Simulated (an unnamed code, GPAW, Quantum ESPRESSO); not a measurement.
# Bands by layer and vacuum level of the (111) face of fcc Al (9-atom slab), part 8 of 8

Wanted: the bands by layer, the work function or ionisation potential, and valence spectra of the (111) face of fcc Al (9-atom slab).

What experiments report for this system:
- Work function, clean Al(111): 4.24 eV (quoted literature experimental value). Quoted in “Microstructure, Corrosion and Mechanical Properties of TiC Particles/Al-5Mg Composite Fillers for Tungsten Arc Welding of 5083 Aluminum Alloy”, 2019, pmc:6766326.

unnamed code, Quantum ESPRESSO 7.5 and GPAW 26.7.0; DFT, PBE, plane-wave PAW, default files, scalar-relativistic (the session's first sound run).

So far, work function, upper face (eV): step 3 (relaxing the atoms, PBE) 4.04; step 4 (bands by layer, PBE) 4.08; step 5 (core levels by total-energy differences, PBE) 4.07; step 7 (Quantum ESPRESSO: planar potential) 4.08; step 10 (GPAW, plane waves, PBE, GPAW) 4.08.

**12. GPAW: core holes**

Level of this step: DFT, PBE, PAW datasets of GPAW, plane waves, scalar-relativistic (GPAW).

System of this step: Al. The cell holds 36 atoms: 36 Al. Cell: a = 5.727 Å, b = 5.727 Å, c = 34.704 Å, α = 90.0°, β = 90.0°, γ = 60.0°. It derives from Al. How the cell was made: stoichiometric; both faces alike. Regions: L1, 4 atoms (4 Al); L2, 4 atoms (4 Al); L3, 4 atoms (4 Al); mid, 4 atoms (4 Al); rest, 20 atoms (20 Al). Vacuum lies along c.

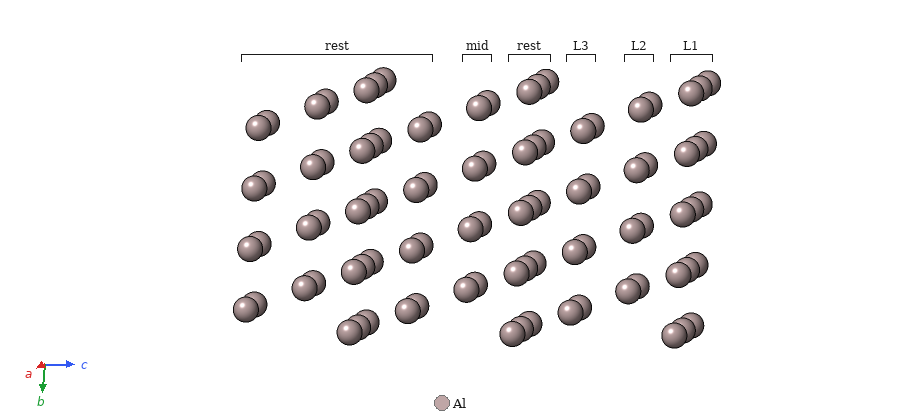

The cell of this step (aluminium light grey). 1×2×1 cells are drawn. Some periodic images of atoms are drawn too.

Core holes in GPAW use datasets generated with one core electron removed, a separate route to the same levels.

Input file run.py:

```python
import json
import numpy as np
from ase import Atoms
from ase.parallel import paropen
from gpaw import GPAW, PW, FermiDirac, Mixer, MixerDif, setup_paths

setup_paths.insert(0, '.')
atoms = Atoms(['Al', 'Al', 'Al', 'Al', 'Al', 'Al', 'Al', 'Al', 'Al', 'Al', 'Al', 'Al', 'Al', 'Al', 'Al', 'Al', 'Al', 'Al', 'Al', 'Al', 'Al', 'Al', 'Al', 'Al', 'Al', 'Al', 'Al', 'Al', 'Al', 'Al', 'Al', 'Al', 'Al', 'Al', 'Al', 'Al'],
              cell=[[5.727013, 0.0, 0.0], [2.863507, 4.959739, 0.0], [0.0, 0.0, 34.704347]],
              scaled_positions=[[-0.0, 0.0, 0.767744], [-0.0, 0.5, 0.767744], [0.5, 0.0, 0.767744], [0.5, 0.5, 0.767744], [0.166667, 0.166667, 0.700272], [0.166667, 0.666667, 0.700272], [0.666667, 0.166667, 0.700272], [0.666667, 0.666667, 0.700272], [0.333333, 0.333333, 0.634143], [0.333333, 0.833333, 0.634143], [0.833333, 0.333333, 0.634143], [0.833333, 0.833333, 0.634143], [0.0, 0.0, 0.56737], [0.0, 0.5, 0.56737], [0.5, 0.0, 0.56737], [0.5, 0.5, 0.56737], [0.166667, 0.166667, 0.5], [0.166667, 0.666667, 0.5], [0.666667, 0.166667, 0.5], [0.666667, 0.666667, 0.5], [0.333333, 0.333333, 0.43263], [0.333333, 0.833333, 0.43263], [0.833333, 0.333333, 0.43263], [0.833333, 0.833333, 0.43263], [0.0, -0.0, 0.365857], [0.0, 0.5, 0.365857], [0.5, -0.0, 0.365857], [0.5, 0.5, 0.365857], [0.166667, 0.166667, 0.299728], [0.166667, 0.666667, 0.299728], [0.666667, 0.166667, 0.299728], [0.666667, 0.666667, 0.299728], [0.333333, 0.333333, 0.232256], [0.333333, 0.833333, 0.232256], [0.833333, 0.333333, 0.232256], [0.833333, 0.833333, 0.232256]],
              pbc=(True, True, True))
params = dict(mode=PW(420),
              xc='PBE',
              kpts={'size': (12, 12, 1), 'gamma': True},
              occupations=FermiDirac(0.05),
              nbands=-9,
              maxiter=200,
              txt='gs.txt',
              mixer=Mixer(0.05, 8, 80))
atoms.calc = calc = GPAW(**params)
atoms.get_potential_energy()
ef = calc.get_fermi_level()
nk, ns = len(calc.get_ibz_k_points()), calc.get_number_of_spins()
out = dict(free=atoms.get_potential_energy(force_consistent=True), ef=ef, nel=calc.get_number_of_electrons(), cell=atoms.cell[:], frac=atoms.get_scaled_positions(wrap=False),
           eig=[[calc.get_eigenvalues(k, s) for k in range(nk)] for s in range(ns)], forces=atoms.get_forces(apply_constraint=False))
out['v'] = calc.get_electrostatic_potential().mean(axis=(0, 1))
out['site_potential'] = calc.get_atomic_electrostatic_potentials()
e0 = out['free'] + calc.get_reference_energy()
out['levels'] = {}
for i in [0, 4, 8, 16]:
    hole = atoms.copy()
    hole.calc = GPAW(**{**params, 'charge': -1, 'txt': f'hole{i}.txt', 'setups': {**params.get('setups', {}), i: 'hole' + params.get('setups', {}).get(atoms[i].symbol, '')}})
    out['levels'][i] = hole.get_potential_energy(force_consistent=True) + hole.calc.get_reference_energy() - e0
    with paropen('out.json', 'w') as f:
        json.dump(out, f, default=lambda a: a.tolist())
```

Run with:

```sh
$ gpaw-setup -f PBE Al > setup.log
$ gpaw-setup -f PBE --core-hole=2p,1.0 --name=hole Al > setup.log
$ OMP_NUM_THREADS=1 mpirun -n 4 gpaw python run.py > run.log
```

Numbers of over 12 decimals in the logs are rounded to 6 here.

Output:

```text
__  _  _
 | _ |_)|_||  |
 |__||  | ||/\| - 26.7.0

units:  Angstrom and eV
cores:  4
OpenMP: True

Versions:

Paths:

Git-hashes:

OMP_NUM_THREADS: 1

Environment variables:
  GPAW_CPUPY:          False
  GPAW_DEBUG:          False
  GPAW_MPI_BACKEND:    cgpaw
  GPAW_MPI_OPTIONS:    None
  GPAW_NO_C_EXTENSION: False
  GPAW_NO_GPU_MPI:     False
  GPAW_TRACE:          False
  GPAW_USE_GPUS:       False

Input parameters:
  mode=PW(ecut=420.0),
  kpts=MonkhorstPack(size=(12, 12, 1), gamma=True),
  maxiter=200,
  mixer=Pulay(name='pulay', nmaxold=8, beta=0.05, weight=80, sigma=0.015, g_ss=None),
  nbands=-9,
  occupations=Occupations(name='fermi-dirac', width=0.05, fixmagmom=False),
  xc=XC(name='PBE')

Diagonalizing LCAO Hamiltonian
Converting LCAO to pw mode

            Al     Al
       Al     Al
                Al     Al

           Al     AlAl     Al

[...]
Al     AlAl     Al

[...]
Al     Al
               Al     Al

Atoms  # Å, Bohr magnetons
|    | symbol |        x |        y |         z |    initial magnetic moments |
|----|--------|----------|----------|-----------|-----------------------------|
|  0 |     Al | 0.000000 | 0.000000 | 26.644054 | ( 0.0000,  0.0000,  0.0000) |
|  1 |     Al | 1.431753 | 2.479869 | 26.644054 | ( 0.0000,  0.0000,  0.0000) |
|  2 |     Al | 2.863507 | 0.000000 | 26.644054 | ( 0.0000,  0.0000,  0.0000) |
[...]
| 34 |     Al | 5.727010 | 1.653245 |  8.060293 | ( 0.0000,  0.0000,  0.0000) |
| 35 |     Al | 7.158764 | 4.133114 |  8.060293 | ( 0.0000,  0.0000,  0.0000) |

Unit cell  # Å
| periodic |        x |        y |         z |   lengths |    angles |
|----------|----------|----------|-----------|-----------|-----------|
|      yes | 5.727013 | 0.000000 |  0.000000 |  5.727013 | 90.000000 |
|      yes | 2.863507 | 4.959739 |  0.000000 |  5.727013 | 90.000000 |
|      yes | 0.000000 | 0.000000 | 34.704347 | 34.704347 | 59.999997 |

Number of symmetries: 1
Symmetry operations  # r_c * U_cc + t_c -> r_c
|   | kind |            matrix            |
|---|------|------------------------------|
| 0 |  E   |  1, 0, 0,  0, 1, 0,  0, 0, 1 |

BZ-sampling:
  Number of BZ points: 144
  Number of IBZ points: 74

  Monkhorst-Pack size: [12, 12, 1]
  Monkhorst-Pack shift: [0.041667, 0.041667, 0.0]

K-points  # in reciprocal-cell coordinates
|     |                                coordinates |     weight |
|-----|--------------------------------------------|------------|
|   0 | ( -0.00000000,  -0.00000000,   0.00000000) | 0.00694444 |
|   1 | ( -0.00000000,   0.08333333,   0.00000000) | 0.01388889 |
|   2 | ( -0.00000000,   0.16666667,   0.00000000) | 0.01388889 |
[...]
|------|--------|-------------|----------|
    |   3s |  2.000 |      -7.753 |    1.085 |
    |   3p |  1.000 |      -2.712 |    1.085 |
    |    s |        |      19.459 |    1.085 |
    |    p |        |      24.499 |    1.085 |
    |    d |        |       0.000 |    1.085 |

    Using partial waves for Al as LCAO basis

Reference energy: -237723.245263  # eV

eigensolver:
  PPCG
  Converge bands: occupied
  niter=2

density mixing:
  Pulay-Mixer
  Linear mixing parameters: 0.05
  Old densities: 8
  Fourier metric: weight=80, sigma=0.015

occupation numbers:
  Fermi-Dirac:
    width: 0.0500  # eV

poisson solver:
  ecut: 3360.0  # eV

xc functional:
  name: PBE with 2 nearest neighbor stencil

convergence criteria:
- Maximum [total energy] change in last 3 cyles: 0.0005 eV / valence electron
- Maximum integral of absolute [dens]ity change: 0.0001 electrons / valence electron
- Maximum integral of absolute [eigenst]ate change: 4e-08 eV^2 / valence electron
maximum number of iterations: 200

SCF iterations
|iter     |      energy | eigst |  dens |
|---------|-------------|-------|-------|
|iter:   1| -132.270905 | -0.15 |       |
|iter:   2| -132.297753 | -1.38 | -0.93 |
|iter:   3| -131.906569 | -2.26 | -0.96 |
|iter:   4| -131.712844 | -2.45 | -0.97 |
[...]
|iter:  10| -131.621899 | -2.71 | -1.86 |
|iter:  11| -131.615660 | -3.87 | -2.29 |
|iter:  12| -131.617196c| -4.40 | -2.46 |
|iter:  13| -131.615168c| -3.93 | -2.49 |
|iter:  14| -131.613755c| -4.76 | -2.60 |
[...]
|iter:  21| -131.613915c| -7.26 | -3.56 |
|iter:  22| -131.613919c| -7.30 | -3.76 |
|iter:  23| -131.613919c| -7.62c| -3.94 |
|iter:  24| -131.613920c| -7.55c| -3.99 |
|iter:  25| -131.613921c| -7.93c| -4.22c|

Converged in 25 steps
Energy contributions relative to reference atoms: (reference = -237723.245263)

Energy contributions:
  Kinetic:         120.543735
  Coulomb:         -57.987359
  Zero:             -0.189068
  External:          0.000000
  Xc:             -193.916740
  Entropy:          -0.128978
  Spinorbit:         0.000000
  ----------------------------
  Free energy:    -131.678410
  Extrapolated:   -131.613921

dipole moment: (-88.318171, -50.990519, -0.000318)  # |e|*Ang

Fermi level: 2.724
Eigenvalues  # (at kpt = [-0.000, -0.000, 0.000])
| band index |      eig [eV] | occ [0-2] |
|------------|---------------|-----------|
|          0 |        -8.323 |     2.000 |
|        ... |               |           |
|         52 |         1.356 |     2.000 |
|         53 |         1.773 |     2.000 |
[...]
|         61 |         3.460 |     0.000 |
|         62 |         3.461 |     0.000 |

No gap
No difference between direct/indirect transitions

Forces  # eV/Ang
|        x |        y |        z |
|----------|----------|----------|
|  0.00000 |  0.00000 |  0.03704 |  # Al   0
|  0.00000 |  0.00000 |  0.03704 |  # Al   1
|  0.00000 |  0.00000 |  0.03704 |  # Al   2
[...]
|  0.00000 |  0.00000 | -0.03698 |  # Al  34
|  0.00000 |  0.00000 | -0.03698 |  # Al  35

```

The run was cut off at its time limit.

**13. Summary of results**

```json
{"work function": "4.08 eV", "Al core shifts among the listed atoms, from the last listed one": "-0.02 to +0.00 eV"}
```

What this shows: The Fermi level of the (111) face of fcc Al (9-atom slab) lies 4.08 eV below the vacuum. No level with weight over 0.3 between −3.0 and 1.6 eV at the labelled points has over 36 % of its weight in the top region and under 6 % in the middle, the test used here for a surface state; levels near these limits can still be surface states of a thicker slab. Core shifts: Al -0.02 to +0.00 eV. At 21.2 eV the valence spectrum has its highest listed peaks within 10.8 eV at 0.5 eV (Al 3s), 3.0 eV (Al 3s) and 3.8 eV (Al 3s). At 1486.7 eV the valence spectrum has its highest listed peaks within 12.4 eV at 0.5 eV (Al 3s), 3.0 eV (Al 3s) and 3.8 eV (Al 3s). The shell named is the one with most of the intensity, cross sections included, not always the one with most states there. In the main run, from 1486.7 eV towards hard X-rays the Al 3s share grows by 12 points, as its cross section falls more slowly with photon energy than those of the shells it gains on. The plane-wave programs agree on the work function, upper face to 0.01 eV. Over the 12 levels in this table, those of QE differ from the unnamed code's by 0.008 eV on average and 0.029 eV at most, matching each to the nearest level within 0.3 eV. Over the 12 levels in this table, those of GPAW differ from the unnamed code's by 0.002 eV on average and 0.008 eV at most, matching each to the nearest level within 0.3 eV. Against experiment, the work function is 4.08 eV here and 4.24 eV measured (quoted in “Microstructure, Corrosion and Mechanical Properties of TiC Particles/Al-5Mg Composite Fillers for Tungsten Arc Welding of 5083 Aluminum Alloy”, 2019, pmc:6766326), 0.16 eV lower in the calculation. Small or evenly spaced maxima in the DOS and spectra can be ripples of the k-mesh or the slab's few quantum-well levels.

[Logs are printed without paths, hosts, clocks, repeated set-up lines and the standing remarks that a program may print on its own settings, such as how far it seeks lower states.]

[Hosts, paths, dates, database ids (printed as entryN), source tags and the programs' standing remarks are cut or masked in the printed files.]

[Maps of the electrostatic potential energy from the unnamed code leave out the sawtooth potential of an applied field or a dipole correction, so their vacuum need not be flat; work functions include it.]
